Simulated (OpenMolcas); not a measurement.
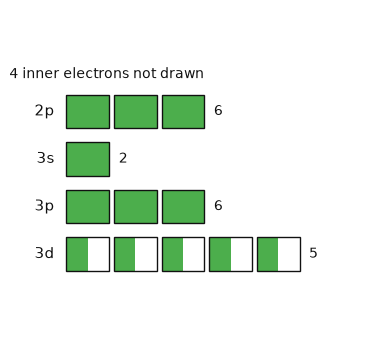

The outer shells of the leading configuration of the lowest level: a box for each of the 2l + 1 orbitals, shaded by the share of the shell that is filled, with the electron count at the right.

Fe³⁺: multiconfigurational calculation (part 1 of 2)

Fe³⁺, among 6 point charges of −2.2 e at 1.74 Å, octahedron (Oh), whose field is part of the energies. Computed at this level: state-averaged CASSCF, active space 5 electrons in the shell 3d, basis ANO-RCC-VDZP, DKH2 scalar Hamiltonian, spin-orbit coupling by RASSI with atomic mean-field integrals (OpenMolcas).

## The input
```
&GATEWAY
Coord
1

Fe 0.0 0.0 0.0
Basis=ANO-RCC-VDZP
Group=XYZ
NoMove
AngMom=0.0 0.0 0.0
AMFI
XField
3 Angstrom 0
1.740000 0.000000 0.000000 -2.200000
0.000000 1.740000 0.000000 -2.200000
0.000000 0.000000 1.740000 -2.200000
&SEWARD
&RASSCF
FileOrb=start.orb
Symmetry=1
Spin=6
nActEl=5 0 0
Inactive=3 6
Ras2=5 0
CIRoot=1 1 1
SDav=1
CIMx=300
Iter=120 100
PrWF=0.3
OrbListing=Nothing
MaxOrb=0
>>> COPY $Project.JobIph JOB001
&RASSCF
FileOrb=start.orb
Symmetry=1
Spin=4
nActEl=5 0 0
Inactive=3 6
Ras2=5 0
CIRoot=24 24 1
SDav=24
CIMx=300
Iter=120 100
PrWF=0.3
OrbListing=Nothing
MaxOrb=0
>>> COPY $Project.JobIph JOB002
&RASSCF
FileOrb=start.orb
Symmetry=1
Spin=2
nActEl=5 0 0
Inactive=3 6
Ras2=5 0
CIRoot=75 75 1
SDav=75
CIMx=300
Iter=120 100
PrWF=0.3
OrbListing=Nothing
MaxOrb=0
>>> COPY $Project.JobIph JOB003
&RASSI
NrOfJobIphs=3 1 24 75
1
1 2 3 4 5 6 7 8 9 10 11 12 13 14 15 16 17 18 19 20 21 22 23 24
1 2 3 4 5 6 7 8 9 10 11 12 13 14 15 16 17 18 19 20 21 22 23 24 25 26 27
28 29 30 31 32 33 34 35 36 37 38 39 40 41 42 43 44 45 46 47 48 49 50 51
52 53 54 55 56 57 58 59 60 61 62 63 64 65 66 67 68 69 70 71 72 73 74 75
IphNames
JOB001
JOB002
JOB003
EJob
SpinOrbit
DIPRint=1.0
SOCoupling=1000.0
Subsets=2
Property=9
'ANGMOM' 1 'ANGMOM' 2 'ANGMOM' 3 'MLTPL  1' 1 'MLTPL  1' 2 'MLTPL  1' 3
'AMFI' 1 'AMFI' 2 'AMFI' 3
SOProperty=3
'ANGMOM' 1 'ANGMOM' 2 'ANGMOM' 3
```

The file start.orb holds starting orbitals from an earlier step. A driver script formed the levels outside the program, from RASSI's spin-orbit matrix and the active-space energies, averaged over the components of each term or state.

Command:
```bash
OMP_NUM_THREADS=1 MOLCAS_MEM=1689 MOLCAS_PROJECT=a pymolcas a.inp > a.log  # once for each step of the input, in one work folder
```

## Log (extracts)
```
--- SEWARD ---
Basis set label: FE.ANO-RCC...5S4P2D1F.

      Electronic valence basis set:
      ------------------
      Associated Effective Charge  26.000000 au
      Associated Actual Charge     26.000000 au
      Nuclear Model: Point charge

      Shell  nPrim  nBasis  Cartesian Spherical Contaminant
         s      21       5        X
         p      15       4        X
         d      10       2                 X
         f       6       1                 X
                  Relativistic Douglas-Kroll-Hess integrals:
                    - DKH order of Hamiltonian: 2
                    - DKH order of Properties : 0
                  Atomic mean-field integrals
--- RASSCF ---
Wave function specifications:
      -----------------------------

      Number of closed shell electrons          18
      Number of electrons in active shells       5
      Max number of holes in RAS1 space          0
      Max nr of electrons in RAS3 space          0
      Number of inactive orbitals                9
      Number of active orbitals                  5
      Number of secondary orbitals              20
      Spin quantum number                      2.5
      State symmetry                             1
Orbital specifications:
      -----------------------

      Symmetry species                           1   2
                                                ag  au
      Frozen orbitals                            0   0
      Inactive orbitals                          3   6
      Active orbitals                            5   0
      RAS1 orbitals                              0   0
      RAS2 orbitals                              5   0
      RAS3 orbitals                              0   0
      Secondary orbitals                         7  13
      Deleted orbitals                           0   0
      Number of basis functions                 15  19
      Number of CSFs                             1
      Number of root(s) required                 1
      Iter CI   SX   CI       RASSCF       Energy    max ROT     max BLB   max BLB  Level Ln srch  Step   QN
          iter iter root      energy       change     param      element    value   shift minimum  type update
 Nr of preliminary CI iterations:   1
      Total energies have been shifted. Add                -1000.00 au
        1   1    6    1  -281.26811396    0.00E+00  -1.59E-01*   6  13 1  3.87E-01*  0.62   0.00    SX    NO
        2   1    6    1  -281.51752158   -2.49E-01* -1.62E-02    5  11 2  1.87E-01*  0.90   0.00    SX    NO
        3   1    5    1  -281.52953570   -1.20E-02* -1.12E-02    8  15 1  2.51E-02*  0.86   0.00    SX    NO
        4   1    5    1  -281.53044885   -9.13E-04* -2.73E-03    5  11 2  1.18E-02*  0.87   0.00    SX    NO
        5   1    5    1  -281.53055057   -1.02E-04* -1.33E-03    6  13 1  2.83E-03*  0.87   1.49    LS   YES
        6   1    5    1  -281.53056279   -1.22E-05*  6.47E-04    6  12 2 -1.91E-03*  0.87   1.00    QN   YES
        7   1    4    1  -281.53056540   -2.61E-06*  8.82E-05    7  14 1 -1.94E-04*  0.87   0.94    QN   YES
        8   1    4    1  -281.53056548   -7.56E-08* -5.05E-05    5  12 1 -6.40E-05   0.87   1.47    QN   YES
        9   1    3    1  -281.53056549   -1.26E-08*  3.77E-06    4   7 2  1.24E-05   0.87   1.05    QN   YES
       10   1    3    1  -281.53056549   -1.60E-10   7.36E-07    4   7 2  4.45E-06   0.87   1.26    QN   YES
      Convergence after 10 iterations
       11   1    3    1  -281.53056549   -1.25E-11   7.36E-07    6  12 2  3.96E-07   0.87   1.26    QN   YES
      Natural orbitals and occupation numbers for root  1
      sym 1:   1.000000   1.000000   1.000000   1.000000   1.000000
::    RASSCF root number  1 Total energy:  -1281.53056549
--- RASSCF ---
Wave function specifications:
      -----------------------------

      Number of closed shell electrons          18
      Number of electrons in active shells       5
      Max number of holes in RAS1 space          0
      Max nr of electrons in RAS3 space          0
      Number of inactive orbitals                9
      Number of active orbitals                  5
      Number of secondary orbitals              20
      Spin quantum number                      1.5
      State symmetry                             1
Orbital specifications:
      -----------------------

      Symmetry species                           1   2
                                                ag  au
      Frozen orbitals                            0   0
      Inactive orbitals                          3   6
      Active orbitals                            5   0
      RAS1 orbitals                              0   0
      RAS2 orbitals                              5   0
      RAS3 orbitals                              0   0
      Secondary orbitals                         7  13
      Deleted orbitals                           0   0
      Number of basis functions                 15  19
      Number of CSFs                            24
      Number of root(s) required                24
      Iter CI   SX   CI       RASSCF       Energy    max ROT     max BLB   max BLB  Level Ln srch  Step   QN
          iter iter root      energy       change     param      element    value   shift minimum  type update
 Nr of preliminary CI iterations:   1
      Total energies have been shifted. Add                -1000.00 au
        1   1    3    0  -281.31494666    0.00E+00   1.19E-02    8  15 1 -2.39E-02*  0.86   0.00    SX    NO
        2   1    5    0  -281.31642978   -1.48E-03*  1.43E-03    6  10 2 -1.66E-02*  0.84   0.00    SX    NO
        3   1    5    0  -281.31656524   -1.35E-04* -1.05E-03    6  10 2 -3.10E-03*  0.84   0.00    SX    NO
        4   1    4    0  -281.31658156   -1.63E-05* -3.19E-04    6  10 2 -1.57E-03*  0.84   0.00    SX    NO
        5   1    4    0  -281.31658372   -2.16E-06*  1.84E-04    6  10 2 -4.74E-04*  0.84   1.58    LS   YES
        6   1    4    0  -281.31658406   -3.34E-07*  4.40E-05    6  10 2  1.57E-04*  0.84   1.00    QN   YES
        7   1    3    0  -281.31658408   -1.75E-08* -1.72E-05    6  13 1  3.68E-05   0.84   1.03    QN   YES
        8   1    3    0  -281.31658408   -1.77E-09  -7.66E-06    6  13 1  1.16E-05   0.84   1.44    QN   YES
      Convergence after  8 iterations
        9   1    3    0  -281.31658408   -1.86E-10  -7.66E-06    6   7 2 -8.37E-07   0.84   1.44    QN   YES
      Natural orbitals and occupation numbers for root  1
      sym 1:   1.020207   1.715693   0.833616   1.159945   0.270538
      Natural orbitals and occupation numbers for root  2
      sym 1:   1.020207   1.159945   0.270538   1.715693   0.833616
      Natural orbitals and occupation numbers for root  3
      sym 1:   1.875638   1.000000   0.999904   1.000096   0.124362
::    RASSCF root number  1 Total energy:  -1281.38170754
::    RASSCF root number  2 Total energy:  -1281.38170754
::    RASSCF root number  3 Total energy:  -1281.38170754
::    RASSCF root number  4 Total energy:  -1281.36684882
::    RASSCF root number  5 Total energy:  -1281.36684882
::    RASSCF root number  6 Total energy:  -1281.36684882
::    RASSCF root number  7 Total energy:  -1281.36195980
::    RASSCF root number  8 Total energy:  -1281.36195980
::    RASSCF root number  9 Total energy:  -1281.36086101
::    RASSCF root number 10 Total energy:  -1281.32889711
::    RASSCF root number 11 Total energy:  -1281.32889711
::    RASSCF root number 12 Total energy:  -1281.32889711
::    RASSCF root number 13 Total energy:  -1281.31915617
::    RASSCF root number 14 Total energy:  -1281.31915616
::    RASSCF root number 15 Total energy:  -1281.31671306
::    RASSCF root number 16 Total energy:  -1281.31671306
::    RASSCF root number 17 Total energy:  -1281.31671306
::    RASSCF root number 18 Total energy:  -1281.24963482
::    RASSCF root number 19 Total energy:  -1281.24963482
::    RASSCF root number 20 Total energy:  -1281.24963482
::    RASSCF root number 21 Total energy:  -1281.23978361
::    RASSCF root number 22 Total energy:  -1281.23457908
::    RASSCF root number 23 Total energy:  -1281.23457908
::    RASSCF root number 24 Total energy:  -1281.23457908
--- RASSCF ---
Wave function specifications:
      -----------------------------

      Number of closed shell electrons          18
      Number of electrons in active shells       5
      Max number of holes in RAS1 space          0
      Max nr of electrons in RAS3 space          0
      Number of inactive orbitals                9
      Number of active orbitals                  5
      Number of secondary orbitals              20
      Spin quantum number                      0.5
      State symmetry                             1
Orbital specifications:
      -----------------------

      Symmetry species                           1   2
                                                ag  au
      Frozen orbitals                            0   0
      Inactive orbitals                          3   6
      Active orbitals                            5   0
      RAS1 orbitals                              0   0
      RAS2 orbitals                              5   0
      RAS3 orbitals                              0   0
      Secondary orbitals                         7  13
      Deleted orbitals                           0   0
      Number of basis functions                 15  19
      Number of CSFs                            75
      Number of root(s) required                75
      Iter CI   SX   CI       RASSCF       Energy    max ROT     max BLB   max BLB  Level Ln srch  Step   QN
          iter iter root      energy       change     param      element    value   shift minimum  type update
 Nr of preliminary CI iterations:   1
      Total energies have been shifted. Add                -1000.00 au
        1   1    3    0  -281.18918037    0.00E+00  -7.16E-03    4  11 1 -1.40E-02*  0.84   0.00    SX    NO
        2   1    5    0  -281.18971849   -5.38E-04* -8.85E-04    6  12 2 -1.02E-02*  0.82   0.00    SX    NO
        3   1    4    0  -281.18976690   -4.84E-05*  6.11E-04    5  10 2 -1.72E-03*  0.82   0.00    SX    NO
        4   1    4    0  -281.18977247   -5.58E-06*  1.66E-04    5  10 2 -9.38E-04*  0.82   0.00    SX    NO
        5   1    4    0  -281.18977318   -7.05E-07*  9.10E-05    5  10 2 -2.66E-04*  0.82   1.55    LS   YES
        6   1    4    0  -281.18977328   -1.01E-07*  2.95E-05    6  12 2  1.01E-04*  0.82   1.00    QN   YES
        7   1    5    0  -281.18977329   -6.92E-09  -6.04E-06    6  13 1  1.48E-05   0.82   0.93    QN   YES
      Convergence after  7 iterations
        8   1    5    0  -281.18977329   -4.39E-10  -6.04E-06    6  13 1  4.89E-06   0.82   0.93    QN   YES
      Natural orbitals and occupation numbers for root  1
      sym 1:   1.089091   1.768989   0.254721   1.769937   0.117261
      Natural orbitals and occupation numbers for root  2
      sym 1:   1.814591   1.023800   0.150849   1.834814   0.175946
      Natural orbitals and occupation numbers for root  3
      sym 1:   1.814359   1.834770   0.175810   1.023986   0.151076
::    RASSCF root number  1 Total energy:  -1281.32077223
::    RASSCF root number  2 Total energy:  -1281.32077223
::    RASSCF root number  3 Total energy:  -1281.32077223
::    RASSCF root number  4 Total energy:  -1281.30781118
::    RASSCF root number  5 Total energy:  -1281.30424637
::    RASSCF root number  6 Total energy:  -1281.30424637
::    RASSCF root number  7 Total energy:  -1281.30424637
::    RASSCF root number  8 Total energy:  -1281.30154377
::    RASSCF root number  9 Total energy:  -1281.30154377
::    RASSCF root number 10 Total energy:  -1281.30154377
::    RASSCF root number 11 Total energy:  -1281.29653137
::    RASSCF root number 12 Total energy:  -1281.29653137
::    RASSCF root number 13 Total energy:  -1281.28952740
::    RASSCF root number 14 Total energy:  -1281.27498814
::    RASSCF root number 15 Total energy:  -1281.27498814
::    RASSCF root number 16 Total energy:  -1281.27498813
::    RASSCF root number 17 Total energy:  -1281.27095202
::    RASSCF root number 18 Total energy:  -1281.27095202
::    RASSCF root number 19 Total energy:  -1281.26076759
::    RASSCF root number 20 Total energy:  -1281.26076759
::    RASSCF root number 21 Total energy:  -1281.26076759
::    RASSCF root number 22 Total energy:  -1281.24751164
::    RASSCF root number 23 Total energy:  -1281.24751164
::    RASSCF root number 24 Total energy:  -1281.24751164
::    RASSCF root number 25 Total energy:  -1281.24122889
::    RASSCF root number 26 Total energy:  -1281.23919970
::    RASSCF root number 27 Total energy:  -1281.23919970
::    RASSCF root number 28 Total energy:  -1281.23919970
::    RASSCF root number 29 Total energy:  -1281.23458793
::    RASSCF root number 30 Total energy:  -1281.23458793
```

(Continued in part 2.) Outcome of the run: converged.

Cost: a run of the OpenMolcas calculation behind this took 25 s of wall time on one thread of Arm Neoverse V1. The host was shared with other jobs, which can slow a run.
